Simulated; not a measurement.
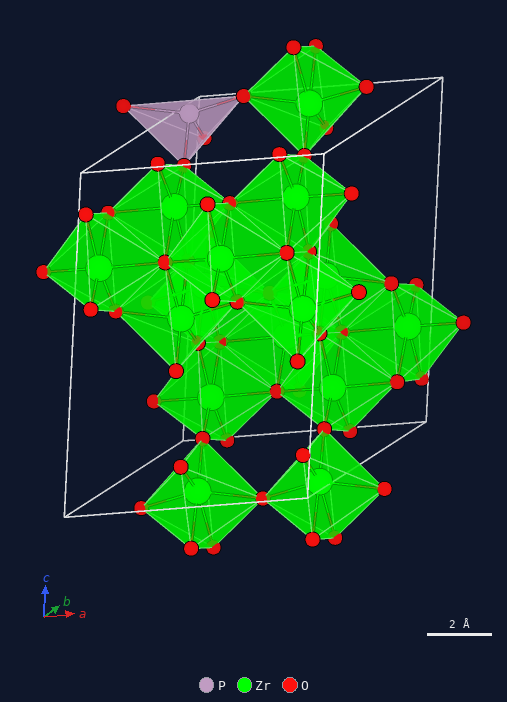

Fig. 1: The input geometry (polyhedral view of the cell of the calculation, seen slightly off an axis; polyhedra are completed across the faces of the cell). An atom can appear more than once, as a periodic image.

## Run report: Zr15PO32, geometry relaxation (part 1 of 3)

System: Zr15PO32 (defect cell, 48 atoms in the cell).
Method: DFT PBE, scalar-relativistic, plane waves, PAW, spin-polarised.

The structure derives from a Materials Project entry.

Input
```yaml
crystal:
  lattice:
    - [1.0e-06, -7.971116, 1.0e-06]
    - [-4.558642, -1.992779, -6.744352]
    - [8.711377, -1.992779, -6.744352]
  atoms:
    - { symbol: P, position: [0.0608778761, 0.7903752723, 0.9941844088], spin: 0.5 }
    - { symbol: Zr, position: [0.302937, 0.293103, 0.495148] }
    - { symbol: Zr, position: [0.552937, 0.793103, 0.995148] }
    - { symbol: Zr, position: [0.802937, 0.293103, 0.495148] }
    - { symbol: Zr, position: [0.196988, 0.413259, 0.798789] }
    - { symbol: Zr, position: [0.446988, 0.913259, 0.298789] }
    - { symbol: Zr, position: [0.696988, 0.413259, 0.798789] }
    - { symbol: Zr, position: [0.946988, 0.913259, 0.298789] }
    - { symbol: Zr, position: [0.053012, 0.086741, 0.701211] }
    - { symbol: Zr, position: [0.303012, 0.586741, 0.201211] }
    - { symbol: Zr, position: [0.553012, 0.086741, 0.701211] }
    - { symbol: Zr, position: [0.803012, 0.586741, 0.201211] }
    - { symbol: Zr, position: [0.197063, 0.706897, 0.504852] }
    - { symbol: Zr, position: [0.447063, 0.206897, 0.004852] }
    - { symbol: Zr, position: [0.697063, 0.706897, 0.504852] }
    - { symbol: Zr, position: [0.947063, 0.206897, 0.004852] }
    - { symbol: O, position: [0.219528, 0.501948, 0.619941] }
    - { symbol: O, position: [0.469528, 0.001948, 0.119941] }
    - { symbol: O, position: [0.719528, 0.501948, 0.619941] }
    - { symbol: O, position: [0.9702701822, 0.0048761293, 0.1253871904] }
    - { symbol: O, position: [0.052313, 0.251296, 0.539452] }
    - { symbol: O, position: [0.300105573, 0.7521998046, 0.0399269159], spin: 0.5 }
    - { symbol: O, position: [0.552313, 0.251296, 0.539452] }
    - { symbol: O, position: [0.8039607298, 0.7549696462, 0.0378398862], spin: 0.5 }
    - { symbol: O, position: [0.1289976544, 0.6228783307, 0.8754493346], spin: 0.5 }
    - { symbol: O, position: [0.376137, 0.117897, 0.377556] }
    - { symbol: O, position: [0.626137, 0.617897, 0.877556] }
    - { symbol: O, position: [0.876137, 0.117897, 0.377556] }
    - { symbol: O, position: [0.0316768183, 0.6641040736, 0.1875504024] }
    - { symbol: O, position: [0.536492, 0.666777, 0.187255] }
    - { symbol: O, position: [0.286492, 0.166777, 0.687255] }
    - { symbol: O, position: [0.786492, 0.166777, 0.687255] }
    - { symbol: O, position: [0.213508, 0.833223, 0.312745] }
    - { symbol: O, position: [0.713508, 0.833223, 0.312745] }
    - { symbol: O, position: [0.463508, 0.333223, 0.812745] }
    - { symbol: O, position: [0.963508, 0.333223, 0.812745] }
    - { symbol: O, position: [0.123863, 0.882103, 0.622444] }
    - { symbol: O, position: [0.373863, 0.382103, 0.122444] }
    - { symbol: O, position: [0.623863, 0.882103, 0.622444] }
    - { symbol: O, position: [0.873863, 0.382103, 0.122444] }
    - { symbol: O, position: [0.197687, 0.248704, 0.960548] }
    - { symbol: O, position: [0.447687, 0.748704, 0.460548] }
    - { symbol: O, position: [0.697687, 0.248704, 0.960548] }
    - { symbol: O, position: [0.947687, 0.748704, 0.460548] }
    - { symbol: O, position: [0.0290236268, 0.9997778944, 0.8780999808], spin: 0.5 }
    - { symbol: O, position: [0.280472, 0.498052, 0.380059] }
    - { symbol: O, position: [0.530472, 0.998052, 0.880059] }
    - { symbol: O, position: [0.780472, 0.498052, 0.380059] }
magnetization:
  spin_polarized: true
basis:
  ecutwfc: 420
  fft_grid_basis: typed
kpoints:
  mp_grid: { grid: [2, 2, 1] }
hamiltonian:
  xc: pbe
  pseudopotentials: { kind: paw }
scf:
  occupations: { method: gaussian, width: 0.05 }
output:
  forces: true
  stress: false
  eigenvalues: false
  bader: false
  write_density: false
  volumetric_format: npy
  populations: true
relax:
  adjacent_minimum: "off"
  max_steps: 30
  f_tol: 0.05
```

Machine: 4 threads of AMD EPYC (Zen 5), 32 GiB of memory available, shared host.

Command:
```bash
dft run input.yaml --threads 4 --pin off --max-ram 10240MiB --backend cpu --events-out ev --progress --plain --runs-dir out
```

What the program printed
```
settings of this run that can trade accuracy for cost: output.eigenvalues: false. Do not mix this run's numbers with those of runs without the same settings; the input reference describes each key
Engine: dft, x86_64-unknown-linux-gnu
Pseudopotentials: kind: paw
Pseudopotential: P, paw, valence charge 5, recommended cutoff 420 eV (normal), P.paw
Pseudopotential: Zr, paw, valence charge 12, recommended cutoff 420 eV (normal), Zr.paw
Pseudopotential: O, paw, valence charge 6, recommended cutoff 420 eV (normal), O.paw
Functional definition: PBE
  parameter kappa = 0.804
  parameter beta = 0.06672455060314922
  exchange = pbe_x(kappa = kappa, mu = beta*pi^2/3)
  correlation = pbe_c(beta = beta)
Crystal: 48 atoms, lattice volume = 713.396 Å³
Basis set: ecut = 420 eV, 13895 PW (Γ), exchange–correlation on 108×120×150 points (8 copies of the dense FFT grid, shifted against one another)
Bands: 238, of which v1, the nominal top of the filled ones, is band 189 counted from 1 (188 counted from 0)
Symmetry: 1 space group operations
Space group: P1 (ITA 1), of the structure as read, at distance tolerance 8.9e-5 Å
Magnetic group: BNS 1.1 (UNI 1), of the structure as read, at distance tolerance 8.9e-5 Å
k-points: 4
Non-local potential: P, projectors of the file, l = 0: 2, l = 1: 2, l = 2: 2
Non-local potential: Zr, projectors of the file, l = 0: 3, l = 1: 2, l = 2: 2, l = 3: 2
Non-local potential: O, projectors of the file, l = 0: 2, l = 1: 2, l = 2: 1
PAW form: soft (Blöchl's): semilocal exchange-correlation on the pseudo side does not see the compensation charge
PAW one-centre angular grid: P, 110 points (default); XC on 64 Gauss nodes
PAW one-centre angular grid: Zr, 590 points (default); XC on 64 Gauss nodes
PAW one-centre angular grid: O, 110 points (default); XC on 64 Gauss nodes
Initial density: superposition of atomic densities (chi_scale 0.1, normalization cell, long waves kept (reshape's long-wave potential 0.43 eV rms))
Starting moments: Σ|m| = 2.5 μB on 5 of 48 sites
Initial wavefunctions: pseudopotential atomic-orbital guess
Functional: x = pbe(κ = 0.804, μ = 0.2195149727645171), c = pbe(β = 0.06672455060314922)
SCF iter   1: F=—  HF=-81752.740276 eV  |F-HF|=—  |Δ(HF+E_count)|=         —  Δρ=3.73e-2 (↑3.73e-2 ↓3.16e-2)  dr2=7.05e1  dr2_m=4.29e-1  M=0.214 μB ∫|m|=1.005 μB  β_m=0.30  ethr=3.10e-3  ⟨swp⟩=5.0  Hψ=7193  notcnv=0  defer=70
Mixer restart at iter 1: flushing history
preconditioner: auto → Kerker (q_TF=auto, 2.453 Å⁻¹)  [metal: Δε(μ)=0.039 eV  Ē_g=10.973 eV  σ=0.050 eV  W_gap=0.42  n_scr=170 (ndim 8)  ℏωp=22.3 eV  f_vac=0.048  D(μ)=10.31/eV (n_scr^D=46)]
spin=Collinear: Kerker preconditioning applied to the charge; magnetization (m = ρ↑ − ρ↓) channel mixes plain (no charge-response kernel on spin).
SCF iter   2: F=—  HF=-81746.654053 eV  |F-HF|=—  |Δ(HF+E_count)|=    6.09e0  Δρ=2.39e-2 (↑2.39e-2 ↓2.22e-2)  dr2=3.70e1  dr2_m=2.20e-1  M=0.489 μB ∫|m|=0.890 μB  β_m=0.56  ethr=3.10e-3  ⟨swp⟩=2.2  Hψ=3054  notcnv=0  defer=331
SCF iter   3: F=—  HF=-81745.681989 eV  |F-HF|=—  |Δ(HF+E_count)|=   9.72e-1  Δρ=8.90e-3 (↑8.10e-3 ↓8.90e-3)  dr2=7.02e0  dr2_m=2.82e-2  M=0.992 μB ∫|m|=1.069 μB  β_m=0.65  ethr=3.10e-3  ⟨swp⟩=3.2  Hψ=3082  notcnv=0  defer=334
SCF iter   4: F=—  HF=-81744.728949 eV  |F-HF|=—  |Δ(HF+E_count)|=   9.53e-1  Δρ=4.56e-3 (↑4.30e-3 ↓4.56e-3)  dr2=1.96e0  dr2_m=3.50e-3  M=1.000 μB ∫|m|=1.066 μB  β_m=0.82  ethr=1.86e-3  ⟨swp⟩=5.4  Hψ=3164  notcnv=0  defer=334
SCF iter   5: F=—  HF=-81744.963163 eV  |F-HF|=—  |Δ(HF+E_count)|=   2.34e-1  Δρ=3.50e-3 (↑3.50e-3 ↓3.41e-3)  dr2=9.64e-1  dr2_m=6.57e-4  M=1.000 μB ∫|m|=1.065 μB  β_m=0.82  ethr=5.21e-4  ⟨swp⟩=5.6  Hψ=3166  notcnv=0  defer=334
SCF iter   6: F=—  HF=-81744.865835 eV  |F-HF|=—  |Δ(HF+E_count)|=   9.73e-2  Δρ=1.79e-3 (↑1.71e-3 ↓1.79e-3)  dr2=3.82e-1  dr2_m=4.72e-4  M=1.000 μB ∫|m|=1.062 μB  β_m=0.91  ethr=2.56e-4  ⟨swp⟩=6.8  Hψ=3270  notcnv=0  defer=336
SCF iter   7: F=—  HF=-81744.859006 eV  |F-HF|=—  |Δ(HF+E_count)|=         —  Δρ=1.48e-3 (↑1.48e-3 ↓1.48e-3)  dr2=1.32e-1  dr2_m=2.14e-4  M=1.000 μB ∫|m|=1.065 μB  β_m=0.91  ethr=1.01e-4  ⟨swp⟩=4.9  Hψ=3026  notcnv=0  defer=340
preconditioner: auto → Resta (q_TF=auto, 2.453 Å⁻¹)  ε∞=3.5  [insulator: Δε(μ)=0.330 eV  Ē_g=16.335 eV  σ=0.050 eV  W_gap=1.00  n_scr=170 (ndim 8)  ℏωp=25.9 eV  f_vac=0.149  D(μ)=0.00/eV (n_scr^D=0)  ε∞_Penn≈3.5]
spin=Collinear: Resta preconditioning applied to the charge; magnetization (m = ρ↑ − ρ↓) channel mixes plain (no charge-response kernel on spin).
SCF iter   8: F=—  HF=-81744.854581 eV  |F-HF|=—  |Δ(HF+E_count)|=   4.43e-3  Δρ=1.33e-3 (↑1.24e-3 ↓1.33e-3)  dr2=4.65e-2  dr2_m=2.37e-4  M=1.000 μB ∫|m|=1.065 μB  β_m=0.83  ethr=3.51e-5  ⟨swp⟩=5.5  Hψ=3078  notcnv=0  defer=340
SCF iter   9: F=—  HF=-81744.852093 eV  |F-HF|=—  |Δ(HF+E_count)|=   2.49e-3  Δρ=6.72e-4 (↑6.70e-4 ↓6.72e-4)  dr2=1.25e-2  dr2_m=3.96e-5  M=1.000 μB ∫|m|=1.064 μB  β_m=0.75  ethr=1.23e-5  ⟨swp⟩=3.2  Hψ=3056  notcnv=0  defer=338
SCF iter  10: F=—  HF=-81744.852472 eV  |F-HF|=—  |Δ(HF+E_count)|=   3.78e-4  Δρ=2.79e-4 (↑2.79e-4 ↓2.77e-4)  dr2=2.94e-3  dr2_m=2.43e-6  M=1.000 μB ∫|m|=1.064 μB  β_m=0.77  ethr=3.32e-6  ⟨swp⟩=2.5  Hψ=2852  notcnv=0  defer=336
SCF iter  11: F=—  HF=-81744.852962 eV  |F-HF|=—  |Δ(HF+E_count)|=   4.90e-4  Δρ=1.74e-4 (↑1.53e-4 ↓1.74e-4)  dr2=8.94e-4  dr2_m=2.37e-6  M=1.000 μB ∫|m|=1.064 μB  β_m=0.64  ethr=7.79e-7  ⟨swp⟩=2.0  Hψ=2774  notcnv=0  defer=336
SCF iter  12: F=—  HF=-81744.852985 eV  |F-HF|=—  |Δ(HF+E_count)|=   2.31e-5  Δρ=3.16e-5 (↑3.11e-5 ↓3.16e-5)  dr2=3.68e-5  dr2_m=2.27e-7  M=1.000 μB ∫|m|=1.065 μB  β_m=0.72  ethr=2.37e-7  ⟨swp⟩=2.0  Hψ=2803  notcnv=0  defer=336
SCF iter  13: F=-81744.853032 eV  HF=-81744.853033 eV  |F-HF|=9.39e-7  |Δ(HF+E_count)|=   4.76e-5  Δρ=2.20e-5 (↑1.93e-5 ↓2.20e-5)  dr2=1.19e-5  dr2_m=6.62e-8  M=1.000 μB ∫|m|=1.065 μB  ethr=9.77e-9  ⟨swp⟩=2.0  Hψ=5959  notcnv=0
SCF 1 converged in 13 iterations: F = -81744.853032 eV  dr2 = 1.19e-5
  greatest PAW one-centre occupation: 0.995 electrons in one spin orbital (limit 2), on the Zr atom at site 11 (counted from 0), in its partial waves of l = 0
relax step   1: F+E_penalty+E_count = -81744.85303194 eV  Δ(F+E_penalty+E_count) = +0.000e0 eV  max|allowed force component| = 3.197e0 eV/Å  Δτ_max = 0.0000 Å  (13 SCF iters, dr2 threshold 6.25e-5 eV, accepted)
Initial density: handed on by an earlier stage of this run
Starting moments: Σ|m| = 2.5 μB on 5 of 48 sites; this step starts from the density that it was given
Initial wavefunctions: those handed on with the density
iter 1 solved again at ethr=8.80e-5 eV; its pass at ethr=3.10e-3 eV (dr2=3.32e-1 eV) is discarded
SCF iter   1: F=—  HF=-81745.648124 eV  |F-HF|=—  |Δ(HF+E_count)|=         —  Δρ=6.77e-3 (↑4.88e-3 ↓6.77e-3)  dr2=3.34e-1  dr2_m=4.84e-2  M=1.000 μB ∫|m|=1.069 μB  β_m=0.30  ethr=8.80e-5  ⟨swp⟩=3.5  Hψ=7634  notcnv=0  defer=327
preconditioner: auto → Resta (q_TF=auto, 2.453 Å⁻¹)  ε∞=3.5  [insulator: Δε(μ)=0.350 eV  Ē_g=16.325 eV  σ=0.050 eV  W_gap=1.00  n_scr=170 (ndim 8)  ℏωp=25.9 eV  f_vac=0.143  D(μ)=0.00/eV (n_scr^D=0)  ε∞_Penn≈3.5]
spin=Collinear: Resta preconditioning applied to the charge; magnetization (m = ρ↑ − ρ↓) channel mixes plain (no charge-response kernel on spin).
SCF iter   2: F=—  HF=-81745.699286 eV  |F-HF|=—  |Δ(HF+E_count)|=   5.12e-2  Δρ=4.43e-3 (↑3.32e-3 ↓4.43e-3)  dr2=1.09e-1  dr2_m=2.73e-2  M=1.000 μB ∫|m|=1.065 μB  β_m=0.50  ethr=8.80e-5  ⟨swp⟩=2.0  Hψ=2855  notcnv=0  defer=333
SCF iter   3: F=—  HF=-81745.760291 eV  |F-HF|=—  |Δ(HF+E_count)|=   6.10e-2  Δρ=1.31e-3 (↑1.19e-3 ↓1.31e-3)  dr2=1.24e-2  dr2_m=3.60e-3  M=1.000 μB ∫|m|=1.057 μB  β_m=0.60  ethr=2.90e-5  ⟨swp⟩=2.8  Hψ=2987  notcnv=0  defer=335
SCF iter   4: F=—  HF=-81745.769181 eV  |F-HF|=—  |Δ(HF+E_count)|=   8.89e-3  Δρ=3.61e-4 (↑3.58e-4 ↓3.61e-4)  dr2=2.77e-3  dr2_m=1.46e-4  M=1.000 μB ∫|m|=1.053 μB  β_m=0.56  ethr=3.28e-6  ⟨swp⟩=2.0  Hψ=3049  notcnv=0  defer=334
SCF iter   5: F=—  HF=-81745.769101 eV  |F-HF|=—  |Δ(HF+E_count)|=   8.10e-5  Δρ=1.30e-4 (↑1.30e-4 ↓1.29e-4)  dr2=2.69e-4  dr2_m=2.52e-5  M=1.000 μB ∫|m|=1.052 μB  β_m=0.68  ethr=7.34e-7  ⟨swp⟩=2.0  Hψ=2907  notcnv=0  defer=334
SCF iter   6: F=—  HF=-81745.769227 eV  |F-HF|=—  |Δ(HF+E_count)|=   1.26e-4  Δρ=5.40e-5 (↑4.95e-5 ↓5.40e-5)  dr2=6.15e-5  dr2_m=1.92e-6  M=1.000 μB ∫|m|=1.051 μB  β_m=0.68  ethr=7.14e-8  ⟨swp⟩=2.5  Hψ=3324  notcnv=0  defer=334
SCF iter   7: F=-81745.769243 eV  HF=-81745.769243 eV  |F-HF|=3.45e-7  |Δ(HF+E_count)|=   1.62e-5  Δρ=2.43e-5 (↑2.16e-5 ↓2.43e-5)  dr2=1.41e-5  dr2_m=3.32e-7  M=1.000 μB ∫|m|=1.050 μB  ethr=1.63e-8  ⟨swp⟩=3.9  Hψ=4502  notcnv=0
SCF 2 converged in 7 iterations: F = -81745.769243 eV  dr2 = 1.41e-5
[... from here on the iterations of each SCF are left out, up to the last one ...]
relax step   2: F+E_penalty+E_count = -81745.76924258 eV  Δ(F+E_penalty+E_count) = -9.162e-1 eV  max|allowed force component| = 2.529e0 eV/Å  Δτ_max = 0.1606 Å  (7 SCF iters, dr2 threshold 1.00e-4 eV, accepted)
preconditioner: auto → Resta (q_TF=auto, 2.453 Å⁻¹)  ε∞=5.0  [insulator: Δε(μ)=0.381 eV  Ē_g=11.131 eV  σ=0.050 eV  W_gap=1.00  n_scr=170 (ndim 8)  ℏωp=22.3 eV  f_vac=0.141  D(μ)=0.00/eV (n_scr^D=0)  ε∞_Penn≈5.0]
spin=Collinear: Resta preconditioning applied to the charge; magnetization (m = ρ↑ − ρ↓) channel mixes plain (no charge-response kernel on spin).
SCF 3 converged in 7 iterations: F = -81746.366020 eV  dr2 = 6.80e-5
relax step   3: F+E_penalty+E_count = -81746.36602000 eV  Δ(F+E_penalty+E_count) = -5.968e-1 eV  max|allowed force component| = 8.839e-1 eV/Å  Δτ_max = 0.1788 Å  (7 SCF iters, dr2 threshold 1.00e-4 eV, accepted)
preconditioner: auto → Resta (q_TF=auto, 2.453 Å⁻¹)  ε∞=5.0  [insulator: Δε(μ)=0.576 eV  Ē_g=11.173 eV  σ=0.050 eV  W_gap=1.00  n_scr=170 (ndim 8)  ℏωp=22.3 eV  f_vac=0.144  D(μ)=0.00/eV (n_scr^D=0)  ε∞_Penn≈5.0]
spin=Collinear: Resta preconditioning applied to the charge; magnetization (m = ρ↑ − ρ↓) channel mixes plain (no charge-response kernel on spin).
SCF 4 converged in 7 iterations: F = -81746.979955 eV  dr2 = 4.97e-5
relax step   4: F+E_penalty+E_count = -81746.97995537 eV  Δ(F+E_penalty+E_count) = -6.139e-1 eV  max|allowed force component| = 1.508e0 eV/Å  Δτ_max = 0.2000 Å  (7 SCF iters, dr2 threshold 9.54e-5 eV, accepted)
preconditioner: auto → Resta (q_TF=auto, 2.453 Å⁻¹)  ε∞=4.9  [insulator: Δε(μ)=0.957 eV  Ē_g=11.219 eV  σ=0.050 eV  W_gap=1.00  n_scr=170 (ndim 8)  ℏωp=22.3 eV  f_vac=0.143  D(μ)=0.00/eV (n_scr^D=0)  ε∞_Penn≈4.9]
spin=Collinear: Resta preconditioning applied to the charge; magnetization (m = ρ↑ − ρ↓) channel mixes plain (no charge-response kernel on spin).
SCF 5 converged in 7 iterations: F = -81747.323360 eV  dr2 = 3.15e-5
relax step   5: F+E_penalty+E_count = -81747.32336032 eV  Δ(F+E_penalty+E_count) = -3.434e-1 eV  max|allowed force component| = 1.484e0 eV/Å  Δτ_max = 0.1963 Å  (7 SCF iters, dr2 threshold 1.00e-4 eV, accepted)
preconditioner: auto → Resta (q_TF=auto, 2.453 Å⁻¹)  ε∞=3.5  [insulator: Δε(μ)=1.260 eV  Ē_g=16.393 eV  σ=0.050 eV  W_gap=1.00  n_scr=170 (ndim 8)  ℏωp=25.9 eV  f_vac=0.143  D(μ)=0.00/eV (n_scr^D=0)  ε∞_Penn≈3.5]
spin=Collinear: Resta preconditioning applied to the charge; magnetization (m = ρ↑ − ρ↓) channel mixes plain (no charge-response kernel on spin).
SCF 6 converged in 7 iterations: F = -81747.455713 eV  dr2 = 1.98e-5
relax step   6: F+E_penalty+E_count = -81747.45571274 eV  Δ(F+E_penalty+E_count) = -1.324e-1 eV  max|allowed force component| = 1.001e0 eV/Å  Δτ_max = 0.2000 Å  (7 SCF iters, dr2 threshold 1.00e-4 eV, accepted)
preconditioner: auto → Resta (q_TF=auto, 2.453 Å⁻¹)  ε∞=3.5  [insulator: Δε(μ)=1.099 eV  Ē_g=16.413 eV  σ=0.050 eV  W_gap=1.00  n_scr=170 (ndim 8)  ℏωp=25.9 eV  f_vac=0.144  D(μ)=0.00/eV (n_scr^D=0)  ε∞_Penn≈3.5]
spin=Collinear: Resta preconditioning applied to the charge; magnetization (m = ρ↑ − ρ↓) channel mixes plain (no charge-response kernel on spin).
SCF 7 converged in 6 iterations: F = -81747.546837 eV  dr2 = 3.36e-5
relax step   7: F+E_penalty+E_count = -81747.54683693 eV  Δ(F+E_penalty+E_count) = -9.112e-2 eV  max|allowed force component| = 6.834e-1 eV/Å  Δτ_max = 0.1429 Å  (6 SCF iters, dr2 threshold 1.00e-4 eV, accepted)
preconditioner: auto → Resta (q_TF=auto, 2.453 Å⁻¹)  ε∞=3.5  [insulator: Δε(μ)=1.188 eV  Ē_g=16.411 eV  σ=0.050 eV  W_gap=1.00  n_scr=170 (ndim 8)  ℏωp=25.9 eV  f_vac=0.143  D(μ)=0.00/eV (n_scr^D=0)  ε∞_Penn≈3.5]
spin=Collinear: Resta preconditioning applied to the charge; magnetization (m = ρ↑ − ρ↓) channel mixes plain (no charge-response kernel on spin).
SCF 8 converged in 6 iterations: F = -81747.520283 eV  dr2 = 1.43e-5
```

Timing: the run behind this (48 atoms in its input) took 95 s (wall time) on 4 threads of AMD EPYC 9R45 (Zen 5). The machine was shared, so the time is rough. The program was a development build.
